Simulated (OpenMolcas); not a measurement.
## Cu³⁺: multiconfigurational calculation

System: Cu³⁺, among 6 point charges of −0.5 e at 2.05 Å, tetragonal octahedron (D4h), axial distortion 0.94, whose field is part of the energies.
Method: state-averaged SS-CASPT2, IPEA shift 0.25, imaginary shift 0.1 hartree, closed shells 3s 3p correlated, active space 8 electrons in the shell 3d, basis ANO-RCC-VDZP, DKH2 scalar Hamiltonian, spin-orbit coupling by RASSI with atomic mean-field integrals (OpenMolcas).

## Input
```
&GATEWAY
Coord
1

Cu 0.0 0.0 0.0
Basis=ANO-RCC-VDZP
Group=XYZ
NoMove
AngMom=0.0 0.0 0.0
AMFI
XField
3 Angstrom 0
2.050000 0.000000 0.000000 -0.500000
0.000000 2.050000 0.000000 -0.500000
0.000000 0.000000 1.927000 -0.500000
&SEWARD
&RASSCF
FileOrb=start.orb
Symmetry=1
Spin=3
nActEl=8 0 0
Inactive=3 6
Ras2=5 0
CIRoot=10 10 1
SDav=10
CIMx=300
Iter=120 100
PrWF=0.3
OrbListing=Nothing
MaxOrb=0
>>> COPY $Project.JobIph JOB001
&RASSCF
FileOrb=start.orb
Symmetry=1
Spin=1
nActEl=8 0 0
Inactive=3 6
Ras2=5 0
CIRoot=15 15 1
SDav=15
CIMx=300
Iter=120 100
PrWF=0.3
OrbListing=Nothing
MaxOrb=0
>>> COPY $Project.JobIph JOB002
&RASSI
NrOfJobIphs=2 10 15
1 2 3 4 5 6 7 8 9 10
1 2 3 4 5 6 7 8 9 10 11 12 13 14 15
IphNames
JOB001
JOB002
EJob
SpinOrbit
DIPRint=1.0
SOCoupling=1000.0
Subsets=2
Property=9
'ANGMOM' 1 'ANGMOM' 2 'ANGMOM' 3 'MLTPL  1' 1 'MLTPL  1' 2 'MLTPL  1' 3
'AMFI' 1 'AMFI' 2 'AMFI' 3
SOProperty=3
'ANGMOM' 1 'ANGMOM' 2 'ANGMOM' 3
>>> COPY JOB001 $Project.JobIph
&CASPT2
Multistate=10 1 2 3 4 5 6 7 8 9 10
NoMult
Frozen=2 3
IPEA=0.25
Imaginary=0.1
MaxIter=60
WThr=0.0 0.3 0.05
PrWF=0.5
NoMix
>>> COPY JOB002 $Project.JobIph
&CASPT2
Multistate=15 1 2 3 4 5 6 7 8 9 10 11 12 13 14 15
NoMult
Frozen=2 3
IPEA=0.25
Imaginary=0.1
MaxIter=60
WThr=0.0 0.3 0.05
PrWF=0.5
NoMix
```

The file start.orb holds starting orbitals from an earlier step. A driver script formed the levels outside the program, from RASSI's spin-orbit matrix and the CASPT2 energies (for multi-state variants, the effective Hamiltonian), averaged over the components of each term or state. The log and the time are those of the CASPT2 step.

Run as:
```bash
OMP_NUM_THREADS=1 MOLCAS_MEM=1689 MOLCAS_PROJECT=a pymolcas a.inp > a.log  # once for each step of the input, in one work folder
```

## Log (extracts)
```
--- CASPT2 ---
Orbital specifications:
      -----------------------

      Symmetry species                           1   2
                                                ag  au
      Frozen orbitals                            2   3
      Inactive orbitals                          1   3
      Active orbitals                            5   0
      Secondary orbitals                         7  13
      Deleted orbitals                           0   0
      Number of basis functions                 15  19
Type of calculation                        SS-CASPT2
      Fock operator                              state-specific
      IPEA shift                                 0.25
      Real shift                                 0.00
      Imaginary shift                            0.10
      The input orbitals will be transformed to quasi-canonical
Reference energy:       -1653.2877610000
      E2 (Non-variational):      -0.4139292863
      Shift correction:          -0.0000756317
      E2 (Variational):          -0.4140049180
      Total energy:           -1653.7017659180
      Residual norm:              0.0000000300
      Reference weight:           0.95092
      Contributions to the CASPT2 correlation energy
      Active & Virtual Only:         -0.2002305465
      One Inactive Excited:          -0.1647135927
      Two Inactive Excited:          -0.0489851471
Reference energy:       -1653.2848857250
      E2 (Non-variational):      -0.4134417139
      Shift correction:          -0.0000753499
      E2 (Variational):          -0.4135170638
      Total energy:           -1653.6984027888
      Residual norm:              0.0000000356
      Reference weight:           0.95103
      Contributions to the CASPT2 correlation energy
      Active & Virtual Only:         -0.1998797305
      One Inactive Excited:          -0.1645826800
      Two Inactive Excited:          -0.0489793034
::    CASPT2 Root  1     Total energy:  -1653.70176592
::    CASPT2 Root  2     Total energy:  -1653.69840279
::    CASPT2 Root  3     Total energy:  -1653.70213309
::    CASPT2 Root  4     Total energy:  -1653.70213309
::    CASPT2 Root  5     Total energy:  -1653.69804832
::    CASPT2 Root  6     Total energy:  -1653.69824255
::    CASPT2 Root  7     Total energy:  -1653.69824254
::    CASPT2 Root  8     Total energy:  -1653.61264136
::    CASPT2 Root  9     Total energy:  -1653.61264135
::    CASPT2 Root 10     Total energy:  -1653.60970668
--- CASPT2 ---
Orbital specifications:
      -----------------------

      Symmetry species                           1   2
                                                ag  au
      Frozen orbitals                            2   3
      Inactive orbitals                          1   3
      Active orbitals                            5   0
      Secondary orbitals                         7  13
      Deleted orbitals                           0   0
      Number of basis functions                 15  19
Type of calculation                        SS-CASPT2
      Fock operator                              state-specific
      IPEA shift                                 0.25
      Real shift                                 0.00
      Imaginary shift                            0.10
      The input orbitals will be transformed to quasi-canonical
Reference energy:       -1653.2025921798
      E2 (Non-variational):      -0.4311905059
      Shift correction:          -0.0000822527
      E2 (Variational):          -0.4312727586
      Total energy:           -1653.6338649384
      Residual norm:              0.0000000287
      Reference weight:           0.94774
      Contributions to the CASPT2 correlation energy
      Active & Virtual Only:         -0.2069960512
      One Inactive Excited:          -0.1670101433
      Two Inactive Excited:          -0.0571843114
Reference energy:       -1653.2018368376
      E2 (Non-variational):      -0.4310534705
      Shift correction:          -0.0000821215
      E2 (Variational):          -0.4311355920
      Total energy:           -1653.6329724296
      Residual norm:              0.0000000273
      Reference weight:           0.94778
      Contributions to the CASPT2 correlation energy
      Active & Virtual Only:         -0.2068365912
      One Inactive Excited:          -0.1670333335
      Two Inactive Excited:          -0.0571835458
::    CASPT2 Root  1     Total energy:  -1653.63386494
::    CASPT2 Root  2     Total energy:  -1653.63297243
::    CASPT2 Root  3     Total energy:  -1653.63198467
::    CASPT2 Root  4     Total energy:  -1653.63129343
::    CASPT2 Root  5     Total energy:  -1653.63129316
::    CASPT2 Root  6     Total energy:  -1653.58169798
::    CASPT2 Root  7     Total energy:  -1653.57903303
::    CASPT2 Root  8     Total energy:  -1653.57903303
::    CASPT2 Root  9     Total energy:  -1653.58077842
::    CASPT2 Root 10     Total energy:  -1653.57980199
::    CASPT2 Root 11     Total energy:  -1653.57492407
::    CASPT2 Root 12     Total energy:  -1653.57888196
::    CASPT2 Root 13     Total energy:  -1653.57888196
::    CASPT2 Root 14     Total energy:  -1653.57498603
::    CASPT2 Root 15     Total energy:  -1653.42335058
```

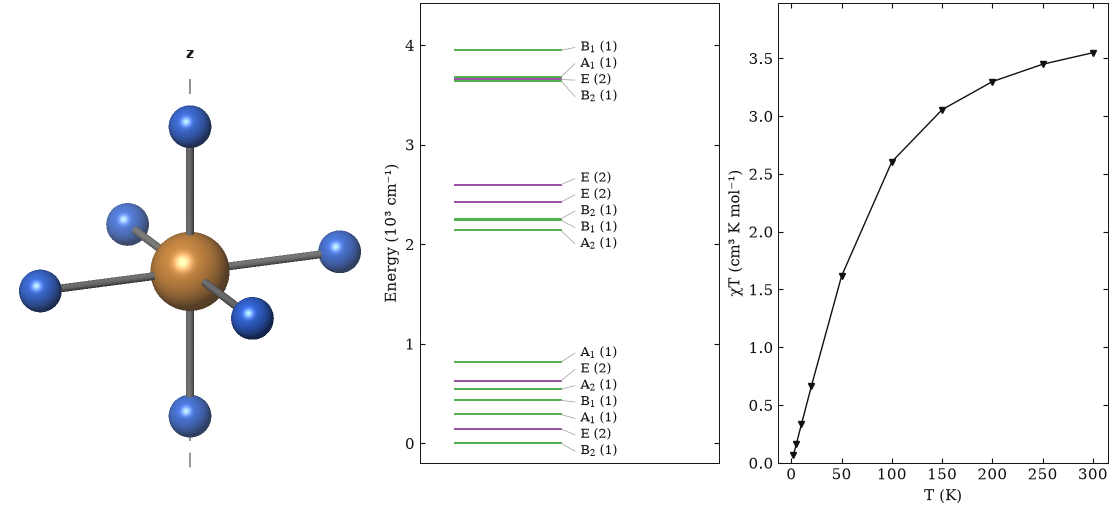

**Figure 1.** Cu³⁺ (3d⁸) among 6 point charges of −0.5 e at 2.05 Å, arranged as: tetragonal octahedron (D4h), axial distortion 0.94, with its levels and susceptibility. Labels give the representation in O, Td, D4 or D3 as the site allows (double group for half-integer spin) where it could be assigned and, in brackets, the degeneracy; spin-free states, where drawn, share the zero of the spin-orbit levels. Powder susceptibility by Van Vleck's formula. The ground level is B₂, non-degenerate, 100 % from states of spin multiplicity 3. The next level lies at 144 cm⁻¹ (E). χT is 0.0668 cm³ K mol⁻¹ at 2 K and 3.55 at 300 K, an effective moment of 5.33 μB.

## Key numbers

| quantity | value |
| --- | --- |
| outcome | converged |
| energy of the lowest spin-free term | −1653.70213 hartree |
| energy of the lowest spin-orbit level | −1653.70853 hartree |
| CASPT2 correlation energy | −0.4144 hartree |
| largest spread among components of a term | 0.1 cm⁻¹ |
| lowest reference weight | 0.943 |
| hardware | 1 thread of Arm Neoverse V2, 24 GiB of memory available, shared host |
| wall time | 1.5 s |
| peak memory | 0.35 GiB |

## Remarks

To bear in mind: point charges lack covalency, field too small at true ligand charges.
